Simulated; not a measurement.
# BaZrO3 (Pm-3m): the dielectric response by several routes

Aim: the electronic dielectric constant of BaZrO3 (Pm-3m) by perturbation theory, a sum over states and the RPA step of G0W0.

Main program and level: unnamed code; linear response on PBE, plane waves, PAW.

## 1. Set-up

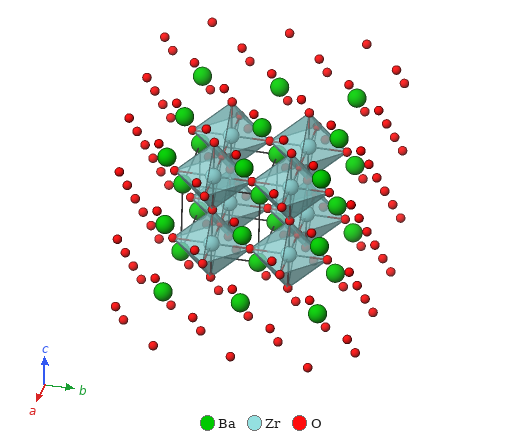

Start, viewed slightly off an axis; barium green, zirconium light teal, oxygen red. 2×2×2 cells are drawn. Some periodic images of atoms are drawn too.

As a file:

```cif
data_structure
_symmetry_space_group_name_H-M 'P 1'
_symmetry_Int_Tables_number 1
_cell_length_a 4.1913
_cell_length_b 4.1913
_cell_length_c 4.1913
_cell_angle_alpha 90.000
_cell_angle_beta 90.000
_cell_angle_gamma 90.000
_cell_volume 73.63
loop_
_atom_site_label
_atom_site_type_symbol
_atom_site_fract_x
_atom_site_fract_y
_atom_site_fract_z
_atom_site_occupancy
Ba1 Ba 0.00000 0.00000 0.00000 1
Zr2 Zr 0.50000 0.50000 0.50000 1
O3 O 0.00000 0.50000 0.50000 1
O4 O 0.50000 0.00000 0.50000 1
O5 O 0.50000 0.50000 0.00000 1
```

The cell and positions come from the Crystallography Open Database and are kept as given unless a step says otherwise. Spin-orbit coupling is left out unless a step names it. The default PAW set here is soft_2. Its files were made with PBE.

## 2. Response to a homogeneous field

ε∞ sets how strongly the crystal screens. Perturbation theory gives it with local fields and without a sum over empty bands.

This step: dielectric response by perturbation theory, PBE, plane waves, PAW.

input.yaml reads:

```yaml
crystal:
  lattice:
    - [4.19134, 0.0, 0.0]
    - [0.0, 4.19134, 0.0]
    - [0.0, 0.0, 4.19134]
  atoms:
    - { symbol: Ba, position: [0.0, 0.0, 0.0] }
    - { symbol: Zr, position: [0.5, 0.5, 0.5] }
    - { symbol: O, position: [0.0, 0.5, 0.5] }
    - { symbol: O, position: [0.5, 0.0, 0.5] }
    - { symbol: O, position: [0.5, 0.5, 0.0] }
kpoints:
  mp_grid: { grid: [6, 6, 6] }
hamiltonian:
  xc: pbe
scf:
  occupations: { method: fixed }
dielectric: {}
```

Started as:

```console
$ dft run input.yaml --threads 3 --pin off --max-ram 64512MiB --backend cuda --events-out ev --progress --plain --runs-dir out --devices 1 --max-vram 24GiB  # rebuilt from the run's record
```

Numbers of over 12 decimals in the logs are rounded to 6 here.

The program printed:

```text
GPUs: using 1 of 1 available (devices: 1).
Engine: dft, x86_64-unknown-linux-gnu
Pseudopotentials: kind: paw
Pseudopotential: Ba, paw, valence charge 10, recommended cutoff 420 eV (normal), Ba.paw
Pseudopotential: Zr, paw, valence charge 12, recommended cutoff 420 eV (normal), Zr.paw
Pseudopotential: O, paw, valence charge 6, recommended cutoff 420 eV (normal), O.paw
Functional definition: PBE
  parameter kappa = 0.804
  parameter beta = 0.066725
  exchange = pbe_x(kappa = kappa, mu = beta*pi^2/3)
  correlation = pbe_c(beta = beta)
device memory: the entry about to start is reckoned to put 1.5 GiB on a device that reports 68.6 GiB free (of which the cap on the GPU budget leaves the run 24.0 GiB)
GPU FFT provider: cuFFT
GPU libraries: cuBLAS 13.8.2, cuFFT 12.4.0, cuSOLVER 12.3.4
Crystal: 5 atoms, lattice volume = 73.631 Å³
Basis set: ecut = 420 eV, 1419 PW (Γ), exchange–correlation on 60×60×60 points (8 copies of the dense FFT grid, shifted against one another)
Bands: 25, of which v1, the nominal top of the filled ones, is band 20 counted from 1 (19 counted from 0)
Symmetry: 48 space group operations
k-points: 40 of 216 (irreducible under 8 space group operations, time reversal used)
Non-local potential: Ba, projectors of the file, l = 0: 3, l = 1: 2, l = 2: 2, l = 3: 2
Non-local potential: Zr, projectors of the file, l = 0: 3, l = 1: 2, l = 2: 2, l = 3: 2
Non-local potential: O, projectors of the file, l = 0: 2, l = 1: 2, l = 2: 1
PAW form: soft (Blöchl's): semilocal exchange-correlation on the pseudo side does not see the compensation charge
PAW one-centre angular grid: Ba, 194 points (default); XC on 64 Gauss nodes
PAW one-centre angular grid: Zr, 590 points (default); XC on 64 Gauss nodes
PAW one-centre angular grid: O, 110 points (default); XC on 64 Gauss nodes
Initial density: superposition of atomic densities (neutral atoms: chi_scale 0, normalization atom), corrected by the library's trained network
Initial wavefunctions: pseudopotential atomic-orbital guess
GPU buffer pool allocated for 27000 grid points (all kernels)
GPU transforms: local potential and band sums: pruned to the plane-wave sphere, on 30×30×30
Functional: x = pbe(κ = 0.804, μ = 0.219515), c = pbe(β = 0.066725)
SCF iter   1: F=—  HF=-11844.670408 eV  |F-HF|=—  |Δ(HF+E_count)|=         —  Δρ=8.36e-4  dr2=2.19e-4  ethr=1.77e-3  ⟨swp⟩=4.1  Hψ=4365  notcnv=0  defer=86
preconditioner: auto → Resta (q_TF=auto, 2.464 Å⁻¹)  ε∞=3.7  [insulator: Δε(μ)=3.227 eV  Ē_g=16.140 eV  n_scr=18 (ndim 8)  ℏωp=26.7 eV  f_vac=0.000  ε∞_Penn≈3.7]
SCF iter   2: F=—  HF=-11844.670567 eV  |F-HF|=—  |Δ(HF+E_count)|=   1.59e-4  Δρ=3.98e-4  dr2=3.95e-5  ethr=5.48e-7  ⟨swp⟩=2.6  Hψ=2317  notcnv=0  defer=112
SCF iter   3: F=—  HF=-11844.670698 eV  |F-HF|=—  |Δ(HF+E_count)|=   1.30e-4  Δρ=1.65e-4  dr2=1.30e-5  ethr=9.88e-8  ⟨swp⟩=2.0  Hψ=1615  notcnv=0  defer=104
SCF iter   4: F=—  HF=-11844.670694 eV  |F-HF|=—  |Δ(HF+E_count)|=   3.45e-6  Δρ=8.62e-5  dr2=3.72e-6  ethr=3.25e-8  ⟨swp⟩=2.0  Hψ=1560  notcnv=0  defer=70
SCF iter   5: F=—  HF=-11844.670693 eV  |F-HF|=—  |Δ(HF+E_count)|=   1.23e-6  Δρ=2.04e-5  dr2=1.72e-7  ethr=9.30e-9  ⟨swp⟩=2.0  Hψ=1328  notcnv=0  defer=57
SCF iter   6: F=—  HF=-11844.670693 eV  |F-HF|=—  |Δ(HF+E_count)|=   7.93e-8  Δρ=3.70e-6  dr2=5.94e-9  ethr=4.31e-10  ⟨swp⟩=2.3  Hψ=1749  notcnv=0  defer=57
SCF iter   7: F=—  HF=-11844.670693 eV  |F-HF|=—  |Δ(HF+E_count)|=   3.93e-9  Δρ=9.66e-7  dr2=7.71e-10  ethr=1.49e-11  ⟨swp⟩=2.1  Hψ=1487  notcnv=0  defer=57
SCF iter   8: F=-11844.670693 eV  HF=-11844.670693 eV  |F-HF|=2.91e-11  |Δ(HF+E_count)|=  7.64e-11  Δρ=2.17e-7  dr2=3.90e-11  ethr=1.00e-12  ⟨swp⟩=8.5  Hψ=5015  notcnv=0
SCF 1 converged in 8 iterations: F = -11844.670693 eV  dr2 = 3.90e-11
  greatest PAW one-centre occupation: 0.995 electrons in one spin orbital (limit 2), on the Zr atom at site 1 (counted from 0), in its partial waves of l = 0
the response reads at least the filled bands of the reference SCF and the lowest empty band at each k-point, and that SCF's band table does not vouch for those bands. The notice of the band table in this run's record says why
device memory: the entry about to start is reckoned to put 0.1 GiB on a device that reports 67.1 GiB free (of which the cap on the GPU budget leaves the run 24.0 GiB)
device memory: the entry about to start is reckoned to put 1.0 GiB on a device that reports 67.0 GiB free (of which the cap on the GPU budget leaves the run 24.0 GiB)
DFPT response loops at Γ: preconditioner auto → none (the input reference at scf.mixing.eps_inf says where Resta's filter doesn't serve); β = 0.50; Broyden in place of MSR1
── the response to a field inside a basis, on 6×6×6 k-points: an SCF that follows is theirs, and a resumed run solves both again ──
device memory: the entry about to start is reckoned to put 0.2 GiB on a device that reports 68.3 GiB free (of which the cap on the GPU budget leaves the run 24.0 GiB)
GPU FFT provider: cuFFT
GPU libraries: cuBLAS 13.8.2, cuFFT 12.4.0, cuSOLVER 12.3.4
Bands: 21, of which v1, the nominal top of the filled ones, is band 20 counted from 1 (19 counted from 0)
k-points: 10 of 216
Initial density: handed on by an earlier stage of this run
Initial wavefunctions: pseudopotential atomic-orbital guess (no wavefunctions were taken with the density)
GPU buffer pool allocated for 27000 grid points (all kernels)
GPU transforms: band sums: pruned to the plane-wave sphere, on 30×30×30
Eigensolver: Dense (10 Hₖ)
SCF iter   1: F=—  HF=-11844.669489 eV  |F-HF|=—  |Δ(HF+E_count)|=         —  Δρ=4.38e-4  dr2=2.51e-5  ethr=1.00e-1
preconditioner: auto → Resta (q_TF=auto, 2.464 Å⁻¹)  ε∞=4.1  [insulator: Δε(μ)=3.618 eV  Ē_g=15.065 eV  n_scr=18 (ndim 8)  ℏωp=26.7 eV  f_vac=0.000  ε∞_Penn≈4.1]
SCF iter   2: F=—  HF=-11844.669494 eV  |F-HF|=—  |Δ(HF+E_count)|=   4.74e-6  Δρ=1.97e-4  dr2=9.64e-6  ethr=6.28e-8
SCF iter   3: F=—  HF=-11844.669496 eV  |F-HF|=—  |Δ(HF+E_count)|=   2.07e-6  Δρ=9.35e-5  dr2=1.02e-6  ethr=2.41e-8
SCF iter   4: F=-11844.669496 eV  HF=-11844.669496 eV  |F-HF|=3.13e-9  |Δ(HF+E_count)|=   6.74e-7  Δρ=4.34e-6  dr2=1.21e-8  ethr=2.54e-9
SCF 1 converged in 4 iterations: F = -11844.669496 eV  dr2 = 1.21e-8
device memory: the entry about to start is reckoned to put 0.1 GiB on a device that reports 68.2 GiB free (of which the cap on the GPU budget leaves the run 24.0 GiB)
device memory: the entry about to start is reckoned to put 1.3 GiB on a device that reports 68.1 GiB free (of which the cap on the GPU budget leaves the run 23.9 GiB)
DFPT response loops at Γ: mixed as the last ones told, above
SCF converged after 8 iterations
Free energy (F): -11844.670693 eV
Harris-Foulkes:  -11844.670693 eV  (|F-HF|=2.91e-11)
Internal energy: -11844.670693 eV  (E = F + TS)
E sigma→0 (E₀):  -11844.670693 eV
Fermi energy:    9.830157 eV
--- Per-component energies (eV) ---
  E_band       = -90.944118
  E_kinetic    = 1034.033221
  E_local      = -1940.227591  (includes V_loc(G=0)·N_el)
  E_nonlocal   = 275.968692
  E_hartree    = 688.072619
  E_xc         = -556.324497
  E_vxc        = -615.812691  (∫ρ·V_xc dr)
  E_paw        = -8652.423511  (= ΣΔE_a)
  E_vpaw       = -221.058165  (= ΣTr[D̂ρ^β])
  E_aug_tail   = 0.007365  (compensation charges beyond the density's cutoff)
  E_ewald      = -2693.776990
  E_smearing   = -0.000000  (= −TS)
  E_closure    = -0.000000  (closes the sum)
  Σ components = -11844.670693   (vs F -11844.670693, Δ=0.00e0)
--- Band table (eV; the first three rows and the last of 40) ---
  k-point 0: bands = [... 16 lower, 8.8320, 9.6343, 9.6343, 9.6343, 13.0704, 13.0704, 13.0704, 14.5806, ... 1 higher]
  k-point 1: bands = [... 16 lower, 8.6511, 8.9892, 9.5482, 9.5482, 13.1518, 13.6670, 13.6670, 14.9942, ... 1 higher]
  k-point 2: bands = [... 16 lower, 8.3048, 8.3346, 9.4411, 9.4411, 13.3338, 14.8665, 14.8665, 15.8603, ... 1 higher]
  k-point 39: bands = [... 16 lower, 7.3381, 9.8302, 9.8302, 9.8302, 15.9004, 15.9004, 15.9004, 16.8293, ... 1 higher]
--- Dielectric response (ions clamped): 3 representative field directions + reference, inside a basis on a mesh of 216 k-points (Σ response iterations 15) ---
  ε∞ (high-frequency dielectric tensor):
        4.863047     0.000000     0.000000
        0.000000     4.863047     0.000000
        0.000000     0.000000     4.863047
  Born effective charges Z* (e; rows j = field, columns β = displacement):
    site 0:
         2.75291   -0.00000   -0.00000
        -0.00000    2.75291    0.00000
         0.00000    0.00000    2.75291
    site 1:
         6.10398   -0.00000   -0.00000
        -0.00000    6.10398    0.00000
         0.00000    0.00000    6.10398
    site 2:
        -4.82418    0.00000   -0.00000
         0.00000   -2.01635    0.00000
         0.00000    0.00000   -2.01635
    site 3:
        -2.01635   -0.00000   -0.00000
        -0.00000   -4.82418   -0.00000
         0.00000   -0.00000   -2.01635
    site 4:
        -2.01635    0.00000    0.00000
        -0.00000   -2.01635    0.00000
         0.00000    0.00000   -4.82418
  Z* charge neutrality: 1.096e-2 e pre-enforcement
  solved inside a basis spanned on kpoints, on 6×6×6 k-points, its susceptibility summed on 10×10×10: ε∞ is read to err by 1.6e-2, Z* by 3.4e-2 e (field_mesh: kpoints solves on kpoints); Z* is corrected for what the basis lacks
```

Elapsed: 20 s, on 1 × NVIDIA H100 80GB HBM3 (shared by 3 runs) with 3 threads of AMD EPYC 7R13 (Zen 3), shared host; peak memory 1.3 GiB.

Numbers from this step:

```yaml
stated_error_of_eps_infinity: 0.016
```

One over ε∞ averages 0.21, somewhat under the quarter of exact exchange in PBE0.

High-frequency dielectric tensor:

```
4.86 0.00 0.00
0.00 4.86 0.00
0.00 0.00 4.86
```

Born effective charge (e), principal values of the symmetric part by kind of site:

| atom | atoms with these values | low | middle | high | mean |
| --- | --- | --- | --- | --- | --- |
| Ba1 | 1 | 2.75 | 2.75 | 2.75 | 2.75 |
| Zr2 | 1 | 6.10 | 6.10 | 6.10 | 6.10 |
| O3 | 3 | -4.82 | -2.02 | -2.02 | -2.95 |

In full for O3:

```
-4.82  0.00  0.00
 0.00 -2.02  0.00
 0.00  0.00 -2.02
```

## 3. Independent-particle spectrum

The independent-particle spectrum shows where the oscillator strength lies, before excitons and local fields.

This step: independent-particle optics on PBE, plane waves, PAW.

input.yaml, as its differences from that of step 2:

```diff
@@ -17,2 +17,4 @@
   occupations: { method: fixed }
-dielectric: {}
+  n_extra_bands: 50
+output:
+  optics: { e_range: [0, 25], de: 0.1, sigma: 0.2 }
```

The program printed:

```text
[...]
GPUs: using 1 of 1 available (devices: 1).
[...]
GPU FFT provider: cuFFT
GPU libraries: cuBLAS 13.8.2, cuFFT 12.4.0, cuSOLVER 12.3.4
Crystal: 5 atoms, lattice volume = 73.631 Å³
Basis set: ecut = 420 eV, 1419 PW (Γ)
Bands: 70, of which v1, the nominal top of the filled ones, is band 20 counted from 1 (19 counted from 0)
Symmetry: 48 space group operations
[...]
k-points: 20 of 216
[...]
GPU buffer pool allocated for 27000 grid points (all kernels)
[...]
SCF iter   1: F=—  HF=-11844.670732 eV  |F-HF|=—  |Δ(HF+E_count)|=         —  Δρ=8.82e-4  dr2=2.75e-4  ethr=1.77e-3  ⟨swp⟩=4.3  Hψ=5092  notcnv=0  defer=934
[...]
SCF iter   8: F=-11844.670624 eV  HF=-11844.670624 eV  |F-HF|=1.82e-12  |Δ(HF+E_count)|=  1.27e-11  Δρ=5.91e-8  dr2=2.42e-12  ethr=1.00e-12  ⟨swp⟩=13.4  Hψ=11536  notcnv=0
SCF 1 converged in 8 iterations: F = -11844.670624 eV  dr2 = 2.42e-12
[...]
Optics k sum: 0 of 20 k-points
Optics k sum: 1 of 20 k-points
[...]
Optics k sum: 20 of 20 k-points
[...]
SCF converged after 8 iterations
Free energy (F): -11844.670624 eV
[...]
Internal energy: -11844.670624 eV  (E = F + TS)
E sigma→0 (E₀):  -11844.670624 eV
Fermi energy:    9.830161 eV
[...]
--- Band table (eV; the first three rows and the last of 20) ---
  k-point 0: bands = [... 16 lower, 8.8320, 9.6345, 9.6345, 9.6345, 13.0704, 13.0704, 13.0704, 14.5806, ... 46 higher]
  k-point 1: bands = [... 16 lower, 8.6511, 8.9893, 9.5484, 9.5484, 13.1518, 13.6670, 13.6670, 14.9943, ... 46 higher]
  k-point 2: bands = [... 16 lower, 8.3048, 8.3346, 9.4414, 9.4414, 13.3338, 14.8665, 14.8665, 15.8604, ... 46 higher]
  k-point 19: bands = [... 16 lower, 7.3381, 9.8302, 9.8302, 9.8302, 15.9004, 15.9004, 15.9004, 16.8293, ... 46 higher]
```

Run time: 30 s. Hardware: 1 × NVIDIA H100 80GB HBM3 (shared by 3 runs) with 3 threads; peak memory 1.4 GiB; 64 s of CPU time.

Numbers from this step:

* ε∞ without local fields (xx, yy, zz): 4.986, 4.986, 4.986
* electrons in the f-sum (xx, yy, zz): 30.82, 30.82, 30.82
* bands in the explicit sum (the static value is completed to all bands): 70

The sum gives ε∞ = 4.99 without local fields.

The ε₂, xx=yy=zz has structure finer than the step of the table below, so its rows give means over 2 eV, whole bins alone (the curve runs from 0 to 25 eV). Peaks (eV: height): 6.3: 8.51, 8.0: 7.46, 9.4: 6.89, 19.0: 4.10.

Independent particles, no local fields, Gaussian width 0.2 eV. Table of ε₂, xx=yy=zz by photon energy; means over each step:

| photon energy (eV) | ε₂, xx=yy=zz |
| --- | --- |
| 2 | 0 |
| 4 | 1.29 |
| 6 | 5.42 |
| 8 | 4.79 |
| 10 | 5.12 |
| 12 | 1.57 |
| 14 | 0.795 |
| 16 | 1.80 |
| 18 | 3.52 |
| 20 | 1.88 |
| 22 | 1.04 |
| 24 | 0.541 |

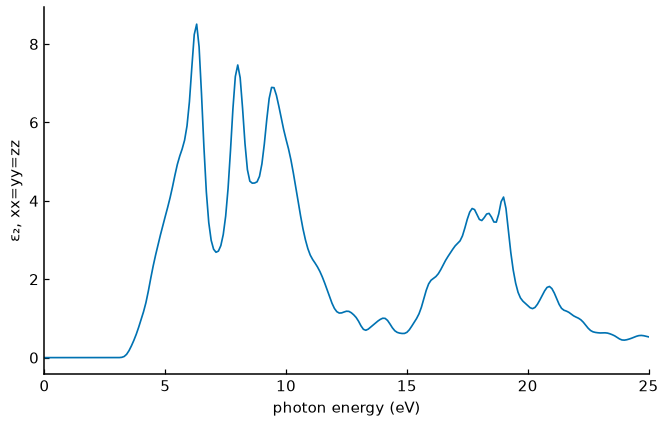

ε₂, xx=yy=zz against photon energy.

The loss function, xx=yy=zz has structure finer than the step of the table below, so its rows give means over 2 eV, whole bins alone (the curve runs from 0 to 25 eV). Peaks (eV: height): 13.1: 1.11, 24.0: 2.22.

Independent particles, no local fields, Gaussian width 0.2 eV. Loss function, xx=yy=zz against photon energy; means over each step:

| photon energy (eV) | loss function, xx=yy=zz |
| --- | --- |
| 2 | 0 |
| 4 | 0.0199 |
| 6 | 0.109 |
| 8 | 0.138 |
| 10 | 0.187 |
| 12 | 0.642 |
| 14 | 0.543 |
| 16 | 0.193 |
| 18 | 0.253 |
| 20 | 0.495 |
| 22 | 0.834 |
| 24 | 1.76 |

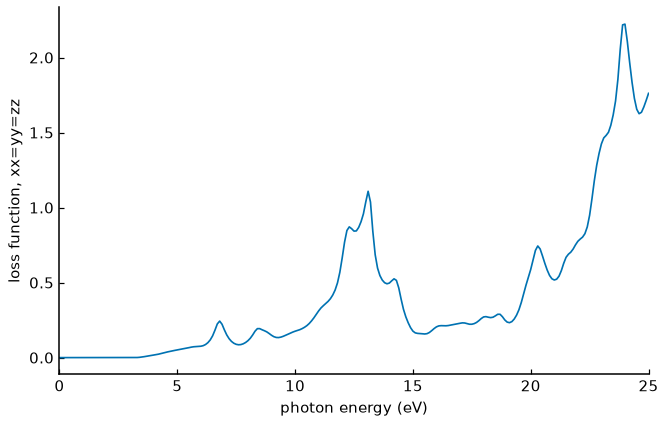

Loss function, xx=yy=zz, plotted against photon energy.

## 4. RPA screening from the G0W0 run

Now the one-shot GW correction: screening in the RPA, then the self-energy of the levels asked for.

This step: G0W0 on PBE, plane waves, PAW.

input.yaml, the sections that differ from step 3:

```yaml
kpoints:
  mp_grid: { grid: [4, 4, 4] }
scf:
  occupations: { method: fixed }
gw:
  n_empty_bands: 472
  ecut_chi: 200.0
  qp_bands: [v2, c2]
  qp_kpoints: band_edges
  screening: { model: contour_deformation }
# crystal, hamiltonian: as in step 3
# output: removed
```

The program printed:

```text
GPUs: using 1 of 1 available (devices: 1).
[...]
GPU FFT provider: cuFFT
GPU libraries: cuBLAS 13.8.2, cuFFT 12.4.0, cuSOLVER 12.3.4
Crystal: 5 atoms, lattice volume = 73.631 Å³
Basis set: ecut = 420 eV, 1419 PW (Γ)
Bands: 25, of which v1, the nominal top of the filled ones, is band 20 counted from 1 (19 counted from 0)
Symmetry: 48 space group operations
[...]
k-points: 10 of 64
[...]
1    22     14.2512   -11.1355    -4.9431   -16.9231  0.7939    15.1039    15.0957  root
[...]
9    19      9.8328   -25.4957     4.3108   -20.4220  0.7417     9.0616     9.0698  root
     9    20      9.8328   -25.4957     4.3108   -20.4220  0.7417     9.0616     9.0698  root
     9    21     15.9012    -7.5861    -4.4779   -12.6896  0.8267    16.5305    16.5269  root
     9    22     15.9012    -7.5861    -4.4779   -12.6896  0.8267    16.5305    16.5269  root
[key lines of the parts left out:]
SCF converged after 6 iterations
Free energy (F): -11844.660692 eV
Fermi energy:    9.832809 eV
```

It took 14 s on 1 × NVIDIA H100 80GB HBM3 (shared by 3 runs) with 3 threads; peak memory 1.6 GiB; 15 s of CPU time.

This step gave:

```yaml
bands_summed: 492
rpa_eps_infinity_on_this_mesh_eigenvalues: 4.734, 4.734, 4.734
plane_waves_in_the_screening_matrix: 461
g0w0_gap_on_the_mesh: 4.728 eV
k_of_the_valence_top: -0.5, -0.5, -0.5
k_of_the_conduction_bottom: 0, 0, 0
starting_gap_on_the_mesh: 3.234 eV
least_direct_g0w0_gap_on_the_computed_points: 4.978 eV
```

The gap on the mesh goes from 3.23 eV to 4.73 eV, a correction of +1.49 eV. Between the two edge states, bare exchange in place of the xc potential would open the gap by 10.68 eV, and correlation takes back 9.19 eV.

Mean over the mesh in bins of 0.25 1/Å. Static inverse dielectric function, diagonal against length of q+G:

| length of q+G (Å⁻¹) | static inverse dielectric function, diagonal |
| --- | --- |
| 0.37 | 0.248 |
| 0.78 | 0.323 |
| 1.04 | 0.383 |
| 1.51 | 0.498 |
| 1.99 | 0.605 |
| 2.25 | 0.657 |
| 2.74 | 0.742 |
| 3.26 | 0.808 |
| 3.50 | 0.831 |
| 4.00 | 0.870 |
| 4.25 | 0.887 |
| 4.75 | 0.913 |
| 5.26 | 0.936 |
| 5.50 | 0.945 |
| 6.00 | 0.960 |
| 6.49 | 0.971 |
| 6.74 | 0.976 |
| 7.18 | 0.983 |

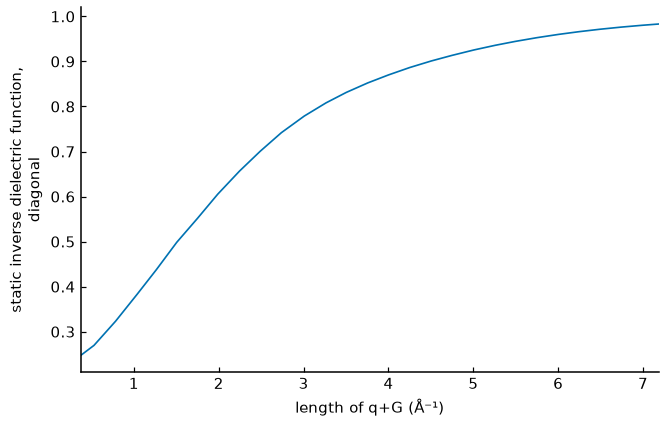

Static inverse dielectric function, diagonal against length of q+G.

## 5. The values together

Times are wall times on 1 × NVIDIA H100 80GB HBM3 (shared by 3 runs) with 3 threads of AMD EPYC 7R13 (Zen 3), shared host, good to a factor of about two.

| method | mesh | ε∞, low | middle | high | mean | time |
| --- | --- | --- | --- | --- | --- | --- |
| perturbation theory (local fields and xc kernel) | 6×6×6 (response on 216 points) | 4.86 | 4.86 | 4.86 | 4.86 | 20 s |
| sum over states (no local fields) | 6×6×6 | 4.99 | 4.99 | 4.99 | 4.99 | 30 s |
| RPA with local fields, on the GW mesh | 4×4×4 | 4.73 | 4.73 | 4.73 | 4.73 | 14 s |

## 6. Results

```
perturbation theory (local fields and xc kernel) : 4.86, 4.86, 4.86
sum over states (no local fields)                : 4.99, 4.99, 4.99
RPA with local fields, on the GW mesh            : 4.73, 4.73, 4.73
```

**Reading.** Mean Born effective charge: Ba1 2.75, Zr2 6.10, O3 -2.95 e. Distinct peaks of the ε₂, xx=yy=zz stand at 6.3, 8.0, 9.4 and 19.0 eV; the one at 6.3 eV is strongest. The most distinct maxima of the loss function, xx=yy=zz lie at 13.1 and 24.0 eV, the highest at 24 eV. The sum without local fields gives 4.99 in the mean against 4.86 by perturbation theory; local fields lower ε∞ and the xc kernel gives part of it back, though the sum also carries the error of its own mesh. The RPA values on the 4×4×4 mesh average 0.97 times those of perturbation theory (means 4.73 and 4.86). Without the xc kernel RPA should lie a little lower, and the mean does, by little. PBE usually puts the gap too low, which tends to raise ε∞. Ions are clamped, so the lattice part of the static constant is not in these numbers.

[Paths, hosts, dates, memory and timing lines, banners, echoed tables and standing remarks are left out of the program output.]

[Logs are printed without paths, hosts, clocks, repeated set-up lines and the standing remarks that a program may print on its own settings, such as how far it seeks lower states.]

[Runs of the session that timed out or met a known fault of the program may be left out.]

[Cells called generated may have been cut or substituted from an entry of the Crystallography Open Database or the Materials Project.]

[Hosts, paths, dates, database ids (printed as entryN), source tags and the programs' standing remarks are cut or masked in the printed files.]
